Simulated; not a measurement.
System: GdGa₃Cu, space group I-4m2 (No. 119), 5 atoms in the cell.

Space group I-4m2 (No. 119). a = 4.231 Å, b = 4.231 Å, c = 10.681 Å, α = 90.00°, β = 90.00°, γ = 90.00°
| atom | site | symmetry | x | y | z |
| --- | --- | --- | --- | --- | --- |
| Cu | 2d | -4m2 | 0.5000 | 0.0000 | 0.2500 |
| Gd | 2a | -4m2 | 0.0000 | 0.0000 | 0.0000 |
| Ga | 4e | 2mm. | 0.5000 | 0.5000 | 0.1179 |
| Ga | 2c | -4m2 | 0.0000 | 0.5000 | 0.2500 |

DFT PBE, scalar-relativistic, plane waves, PAW, spin-polarised, 6×6×6 k mesh, 420 eV cutoff, Gaussian smearing of 0.1 eV.

How will the Gd f shell be filled?

Counting eigenvalues over 0.6 as filled, Gd has 7 filled f states (f⁷), 7 up and 0 down; the eigenvalues sum to 7.2. The small eigenvalues come from mixing with neighbours' orbitals.

The run may have settled in a state above the lowest, so this need not be the ground state. The k mesh is coarse for this system. Spin-orbit coupling is left out, which matters for Gd. Open shells can settle in several states, and this one need not be the lowest.

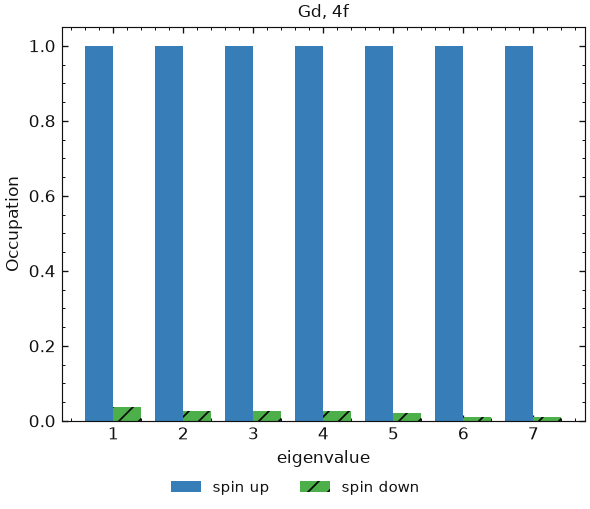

Eigenvalues of the local occupation matrix of the f shell (Löwdin-orthogonalised atomic projectors).

The PBE single point behind this (5 atoms in its input) took 9.3 s on 8 threads of Arm Neoverse V2, with a peak memory of 0.67 GiB. Launch command: `dft run input.yaml --threads 8 --pin off --max-ram 14336MiB --backend cpu --events-out ev --progress --plain --runs-dir out`. The host was shared, and the program was a development build.
